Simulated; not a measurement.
**GeN₂ (triplet): PBE, r2SCAN, PBE0, B3LYP, BHLYP over vertical spin and charge gaps and displaced geometries, cc-pVDZ**

How well do these functionals follow the top wave-function level for GeN₂ (triplet) over vertical spin and charge gaps and displaced geometries?

The runs use an electronic-structure code, Gaussian basis; cc-pVDZ, all electrons in the functionals.

The runs, in order: PBE, r2SCAN, PBE0, B3LYP, BHLYP, at charge 0, triplet; charge 0, singlet; charge 0, quintet; charge 1, doublet; charge 1, quartet; displaced geometry v1; displaced geometry v2 (not every functional at every point).

22 further runs of the same task are left out: 6 that didn't finish, 16 set aside as unsound or not needed.

### Step 1. The system

The geometry is a PBE0/def2-TZVP stationary point (not a proven minimum). No spin-orbit coupling is included. The filled d shell of Ge may be among the frozen orbitals whatever the setting's name suggests; the logs give the count.

3 atoms, charge 0, spin multiplicity 3.

Atoms are counted from 1 here; the program's logs count them from 0.

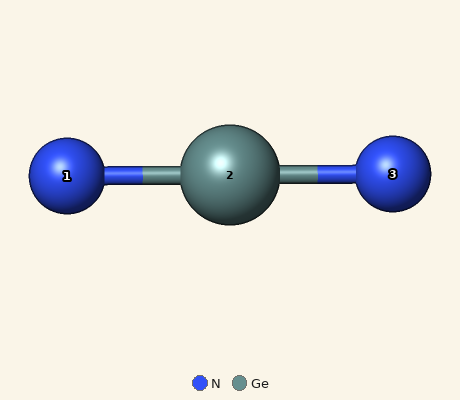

The geometry (nitrogen blue, germanium teal); atoms are numbered from 1 in the order of the file.

Geometry (Å):

```
N     0.0000    0.0000    1.7155
Ge    0.0000    0.0000    0.0000
N     0.0000    0.0000   -1.7155
```

No dispersion term is added. B3LYP takes the VWN-RPA correlation.

The geometry shown and the zero of energy belong to the point charge 0, triplet. The yardstick, UCCSD(T), and other wave-function levels (R restricted, U unrestricted, valence and pair active spaces) come from earlier runs.

### Step 2. PBE, charge 0, triplet

File in.yaml:

```yaml
crystal:
  periodic: [false, false, false]
  atoms:
    - {symbol: N, position_ang: [0.000000, 0.000000, 1.715500]}
    - {symbol: Ge, position_ang: [0.000000, 0.000000, 0.000000]}
    - {symbol: N, position_ang: [0.000000, 0.000000, -1.715500]}
basis:
  gaussian: {orbitals: cc-pVDZ}
magnetization: {spin_polarized: true, initial_magnetization: 2}
hamiltonian: {xc: {name: PBE}}
output: {orbitals: {seedname: orbitals}}
```

On the command line:

```console
> dft run in.yaml --threads 1 --pin off --events-out ev --progress --plain --max-ram 2393MiB
```

Standard output, cut to the lines that bear on the results:

```text
Functional definition: PBE
  name "PBE"
  cite "Perdew, Burke & Ernzerhof, Phys. Rev. Lett. 77, 3865 (1996) doi:10.1103/PhysRevLett.77.3865"
  parent pbe
[...]
601 factors; integrals over basis functions are off by at most 4.6e-4 eV
[...]
mean field -59479.90996154 eV, -2185.8463741555 hartree, gradient 3.8e-5 eV, S^2 2.083040; 7 other end points of the search recorded, 0 dependent functions left out
reference -59479.90998507 eV, -2185.8463750204 hartree; 24, 22 occupied and 31, 33 virtual orbitals, 601 factors
Total energy: -59479.90998507 eV, -2185.8463750204 hartree
```

Run time: 5.5 s. Hardware: 1 thread of Arm Neoverse V1, shared host.

From the report: ⟨S²⟩ of the determinant 2.083 (pure triplet: 2.00).

### Step 3. PBE, charge 0, singlet

in.yaml, as its differences from that of step 2:

```diff
@@ -8,3 +8,3 @@
   gaussian: {orbitals: cc-pVDZ}
-magnetization: {spin_polarized: true, initial_magnetization: 2}
+magnetization: {spin_polarized: true, initial_magnetization: 0}
 hamiltonian: {xc: {name: PBE}}
```

The command is unchanged.

Standard output, cut to the lines that bear on the results:

```text
Functional definition: PBE
  name "PBE"
  cite "Perdew, Burke & Ernzerhof, Phys. Rev. Lett. 77, 3865 (1996) doi:10.1103/PhysRevLett.77.3865"
  parent pbe
[...]
601 factors; integrals over basis functions are off by at most 4.6e-4 eV
[...]
mean field -59479.54123937 eV, -2185.8328238658 hartree, gradient 8.4e-6 eV, S^2 1.026210; 14 other end points of the search recorded, 0 dependent functions left out
reference -59479.54126235 eV, -2185.8328247101 hartree; 23, 23 occupied and 32, 32 virtual orbitals, 601 factors
Total energy: -59479.54126235 eV, -2185.8328247101 hartree
```

Wall time 14 s (1 thread of Arm Neoverse V1, shared host).

From the report: ⟨S²⟩ of the determinant 1.026 (pure singlet: 0.00). The determinant is far from a pure spin state, so its energy mixes those of several spin states (harmless only where they are near-degenerate, as at dissociation).

From charge 0, triplet: +0.369 eV.

### Step 4. PBE, charge 0, quintet

in.yaml, as its differences from that of step 3:

```diff
@@ -8,3 +8,3 @@
   gaussian: {orbitals: cc-pVDZ}
-magnetization: {spin_polarized: true, initial_magnetization: 0}
+magnetization: {spin_polarized: true, initial_magnetization: 4}
 hamiltonian: {xc: {name: PBE}}
```

Launched as before.

Standard output, cut to the lines that bear on the results:

```text
Functional definition: PBE
  name "PBE"
  cite "Perdew, Burke & Ernzerhof, Phys. Rev. Lett. 77, 3865 (1996) doi:10.1103/PhysRevLett.77.3865"
  parent pbe
[...]
601 factors; integrals over basis functions are off by at most 4.6e-4 eV
[...]
mean field -59476.06822025 eV, -2185.7051927671 hartree, gradient 1.8e-6 eV, S^2 6.031860; 15 other end points of the search recorded, 0 dependent functions left out
reference -59476.06824511 eV, -2185.7051936808 hartree; 25, 21 occupied and 30, 34 virtual orbitals, 601 factors
Total energy: -59476.06824511 eV, -2185.7051936808 hartree
```

Run time: 9.5 s. Hardware: 1 thread of Arm Neoverse V1, shared host.

From the report: ⟨S²⟩ of the determinant 6.032 (pure quintet: 6.00).

From charge 0, triplet: +3.842 eV.

### Step 5. PBE, charge 1, doublet

in.yaml, as its differences from that of step 4:

```diff
@@ -8,3 +8,4 @@
   gaussian: {orbitals: cc-pVDZ}
-magnetization: {spin_polarized: true, initial_magnetization: 4}
+total_charge: 1
+magnetization: {spin_polarized: true, initial_magnetization: 1}
 hamiltonian: {xc: {name: PBE}}
```

The command is unchanged.

Standard output, cut to the lines that bear on the results:

```text
Functional definition: PBE
  name "PBE"
  cite "Perdew, Burke & Ernzerhof, Phys. Rev. Lett. 77, 3865 (1996) doi:10.1103/PhysRevLett.77.3865"
  parent pbe
[...]
601 factors; integrals over basis functions are off by at most 4.6e-4 eV
[...]
mean field -59469.18627427 eV, -2185.4522859170 hartree, gradient 1.4e-5 eV, S^2 1.552046; 17 other end points of the search recorded, 0 dependent functions left out
reference -59469.18629872 eV, -2185.4522868156 hartree; 23, 22 occupied and 32, 33 virtual orbitals, 601 factors
Total energy: -59469.18629872 eV, -2185.4522868156 hartree
```

It took 15 s on 1 thread of Arm Neoverse V1, shared host.

From the report: ⟨S²⟩ of the determinant 1.552 (pure doublet: 0.75). The determinant is far from a pure spin state, so its energy mixes those of several spin states (harmless only where they are near-degenerate, as at dissociation).

From charge 0, triplet: +10.724 eV.

### Step 6. PBE, charge 1, quartet

in.yaml, as its differences from that of step 5:

```diff
@@ -9,3 +9,3 @@
 total_charge: 1
-magnetization: {spin_polarized: true, initial_magnetization: 1}
+magnetization: {spin_polarized: true, initial_magnetization: 3}
 hamiltonian: {xc: {name: PBE}}
```

Launched as before.

Standard output, cut to the lines that bear on the results:

```text
Functional definition: PBE
  name "PBE"
  cite "Perdew, Burke & Ernzerhof, Phys. Rev. Lett. 77, 3865 (1996) doi:10.1103/PhysRevLett.77.3865"
  parent pbe
[...]
601 factors; integrals over basis functions are off by at most 4.6e-4 eV
[...]
mean field -59469.16012560 eV, -2185.4513249713 hartree, gradient 8.5e-6 eV, S^2 3.791497; 9 other end points of the search recorded, 0 dependent functions left out
reference -59469.16014999 eV, -2185.4513258675 hartree; 24, 21 occupied and 31, 34 virtual orbitals, 601 factors
Total energy: -59469.16014999 eV, -2185.4513258675 hartree
```

Wall time 6 s (1 thread of Arm Neoverse V1, shared host).

From the report: ⟨S²⟩ of the determinant 3.791 (pure quartet: 3.75).

From charge 0, triplet: +10.750 eV.

### Step 7. PBE, displaced geometry v1

File in.yaml:

```yaml
crystal:
  periodic: [false, false, false]
  atoms:
    - {symbol: N, position_ang: [-0.015433, -0.009008, 1.737140]}
    - {symbol: Ge, position_ang: [-0.016266, -0.025151, 0.010487]}
    - {symbol: N, position_ang: [0.031698, 0.034159, -1.747627]}
basis:
  gaussian: {orbitals: cc-pVDZ}
magnetization: {spin_polarized: true, initial_magnetization: 2}
hamiltonian: {xc: {name: PBE}}
output: {orbitals: {seedname: orbitals}}
```

Same command.

Standard output, cut to the lines that bear on the results:

```text
Functional definition: PBE
  name "PBE"
  cite "Perdew, Burke & Ernzerhof, Phys. Rev. Lett. 77, 3865 (1996) doi:10.1103/PhysRevLett.77.3865"
  parent pbe
[...]
601 factors; integrals over basis functions are off by at most 4.6e-4 eV
[...]
mean field -59479.93059323 eV, -2185.8471323562 hartree, gradient 1.2e-5 eV, S^2 2.091798; 10 other end points of the search recorded, 0 dependent functions left out
reference -59479.93061645 eV, -2185.8471332097 hartree; 24, 22 occupied and 31, 33 virtual orbitals, 601 factors
Total energy: -59479.93061645 eV, -2185.8471332097 hartree
```

It took 7.5 s on 1 thread of Arm Neoverse V1, shared host.

From the report: ⟨S²⟩ of the determinant 2.092 (pure triplet: 2.00).

From charge 0, triplet: -0.021 eV.

### Step 8. PBE, displaced geometry v2

File in.yaml:

```yaml
crystal:
  periodic: [false, false, false]
  atoms:
    - {symbol: N, position_ang: [0.084376, 0.005225, 1.710498]}
    - {symbol: Ge, position_ang: [-0.080498, 0.013599, 0.006591]}
    - {symbol: N, position_ang: [-0.003878, -0.018825, -1.717089]}
basis:
  gaussian: {orbitals: cc-pVDZ}
magnetization: {spin_polarized: true, initial_magnetization: 2}
hamiltonian: {xc: {name: PBE}}
output: {orbitals: {seedname: orbitals}}
```

The command is unchanged.

Standard output, cut to the lines that bear on the results:

```text
Functional definition: PBE
  name "PBE"
  cite "Perdew, Burke & Ernzerhof, Phys. Rev. Lett. 77, 3865 (1996) doi:10.1103/PhysRevLett.77.3865"
  parent pbe
[...]
601 factors; integrals over basis functions are off by at most 4.7e-4 eV
[...]
mean field -59479.90405354 eV, -2185.8461570407 hartree, gradient 3.7e-5 eV, S^2 2.084839; 10 other end points of the search recorded, 0 dependent functions left out
reference -59479.90407713 eV, -2185.8461579075 hartree; 24, 22 occupied and 31, 33 virtual orbitals, 601 factors
Total energy: -59479.90407713 eV, -2185.8461579075 hartree
```

Run time: 7 s. Hardware: 1 thread of Arm Neoverse V1, shared host.

From the report: ⟨S²⟩ of the determinant 2.085 (pure triplet: 2.00).

From charge 0, triplet: +0.006 eV.

### Step 9. r2SCAN, charge 0, triplet

File in.yaml:

```yaml
crystal:
  periodic: [false, false, false]
  atoms:
    - {symbol: N, position_ang: [0.000000, 0.000000, 1.715500]}
    - {symbol: Ge, position_ang: [0.000000, 0.000000, 0.000000]}
    - {symbol: N, position_ang: [0.000000, 0.000000, -1.715500]}
basis:
  gaussian: {orbitals: cc-pVDZ}
magnetization: {spin_polarized: true, initial_magnetization: 2}
hamiltonian: {xc: {name: r2SCAN}}
```

The command is unchanged.

Standard output, cut to the lines that bear on the results:

```text
Functional definition: r2SCAN
  name "r2SCAN"
  cite "Furness, Kaplan, Ning, Perdew & Sun, J. Phys. Chem. Lett. 11, 8208 (2020) doi:10.1021/acs.jpclett.0c02405"
  cite "Furness, Kaplan, Ning, Perdew & Sun, J. Phys. Chem. Lett. 11, 9248 (2020) doi:10.1021/acs.jpclett.0c03077"
  parent r2scan
[...]
601 factors; integrals over basis functions are off by at most 4.6e-4 eV
[...]
mean field -59489.73358686 eV, -2186.2073857273 hartree, gradient 5.2e-6 eV, S^2 2.214619; 1 other end points of the search recorded, 0 dependent functions left out
reference -59489.73359492 eV, -2186.2073860238 hartree; 24, 22 occupied and 31, 33 virtual orbitals, 601 factors
Total energy: -59489.73359492 eV, -2186.2073860238 hartree
```

Run time: 4.2 s. Hardware: 1 thread of Arm Neoverse V1, shared host.

From the report: ⟨S²⟩ of the determinant 2.215 (pure triplet: 2.00).

### Step 10. r2SCAN, charge 0, singlet

in.yaml, as its differences from that of step 9:

```diff
@@ -8,3 +8,4 @@
   gaussian: {orbitals: cc-pVDZ}
-magnetization: {spin_polarized: true, initial_magnetization: 2}
+magnetization: {spin_polarized: true, initial_magnetization: 0}
 hamiltonian: {xc: {name: r2SCAN}}
+output: {forces: true}
```

Launched as before.

Standard output:

```text
Functional definition: r2SCAN
  name "r2SCAN"
  cite "Furness, Kaplan, Ning, Perdew & Sun, J. Phys. Chem. Lett. 11, 8208 (2020) doi:10.1021/acs.jpclett.0c02405"
  cite "Furness, Kaplan, Ning, Perdew & Sun, J. Phys. Chem. Lett. 11, 9248 (2020) doi:10.1021/acs.jpclett.0c03077"
  parent r2scan
  parameter k0 = 0.174
  parameter k1 = 0.065
  parameter a1 = 4.9479
  exchange = r2scan_x(k0 = k0, k1 = k1, a1 = a1)
  correlation = r2scan_c
601 factors; integrals over basis functions are off by at most 4.6e-4 eV
mean field evaluation 1: about -59481.0572 eV, gradient 3.8e1 eV
mean field evaluation 2: about -59449.9314 eV, gradient 7.9e1 eV
mean field evaluation 4: about -59487.9766 eV, gradient 4.0e0 eV
mean field evaluation 8: about -59487.9732 eV, gradient 4.0e0 eV
mean field evaluation 16: about -59489.2411 eV, gradient 1.6e-2 eV
mean field evaluation 32: about -59489.2421 eV, gradient 2.1e-5 eV
mean field evaluation 64: about -59488.0512 eV, gradient 6.3e-2 eV
mean field evaluation 96: about -59486.7916 eV, gradient 7.8e-6 eV
mean field evaluation 128: about -59489.2415 eV, gradient 1.7e-1 eV
mean field evaluation 160: about -59488.3770 eV, gradient 8.3e0 eV
mean field -59489.24214103 eV, -2186.1893254264 hartree, gradient 2.8e-7 eV, S^2 1.075878; 13 other end points of the search recorded, 0 dependent functions left out
the calculation of the forces begins
reference -59489.24214887 eV, -2186.1893257145 hartree; 23, 23 occupied and 32, 32 virtual orbitals, 601 factors
Total energy: -59489.24214887 eV, -2186.1893257145 hartree
Atom 0 at     0.000000     0.000000     1.715500 Å, force    -0.000000    -0.000000     0.346323 eV/Å
Atom 1 at     0.000000     0.000000     0.000000 Å, force     0.000000     0.000000    -0.000000 eV/Å
Atom 2 at     0.000000     0.000000    -1.715500 Å, force    -0.000000    -0.000000    -0.346323 eV/Å
Dipole moment:     0.000000     0.000000     0.000000 e Å
```

Wall time 51 s (1 thread of Arm Neoverse V1, shared host).

From the report: ⟨S²⟩ of the determinant 1.076 (pure singlet: 0.00). The determinant is far from a pure spin state, so its energy mixes those of several spin states (harmless only where they are near-degenerate, as at dissociation).

From charge 0, triplet: +0.491 eV.

### Step 11. r2SCAN, charge 0, quintet

in.yaml, as its differences from that of step 10:

```diff
@@ -8,4 +8,3 @@
   gaussian: {orbitals: cc-pVDZ}
-magnetization: {spin_polarized: true, initial_magnetization: 0}
+magnetization: {spin_polarized: true, initial_magnetization: 4}
 hamiltonian: {xc: {name: r2SCAN}}
-output: {forces: true}
```

The command is unchanged.

Standard output, cut to the lines that bear on the results:

```text
Functional definition: r2SCAN
  name "r2SCAN"
  cite "Furness, Kaplan, Ning, Perdew & Sun, J. Phys. Chem. Lett. 11, 8208 (2020) doi:10.1021/acs.jpclett.0c02405"
  cite "Furness, Kaplan, Ning, Perdew & Sun, J. Phys. Chem. Lett. 11, 9248 (2020) doi:10.1021/acs.jpclett.0c03077"
  parent r2scan
[...]
601 factors; integrals over basis functions are off by at most 4.6e-4 eV
[...]
mean field -59486.13362914 eV, -2186.0750897215 hartree, gradient 5.8e-6 eV, S^2 6.076050; 15 other end points of the search recorded, 0 dependent functions left out
reference -59486.13363704 eV, -2186.0750900116 hartree; 25, 21 occupied and 30, 34 virtual orbitals, 601 factors
Total energy: -59486.13363704 eV, -2186.0750900116 hartree
```

Wall time 25 s (1 thread of Arm Neoverse V1, shared host).

From the report: ⟨S²⟩ of the determinant 6.076 (pure quintet: 6.00).

From charge 0, triplet: +3.600 eV.

[end of part 1 of 3]
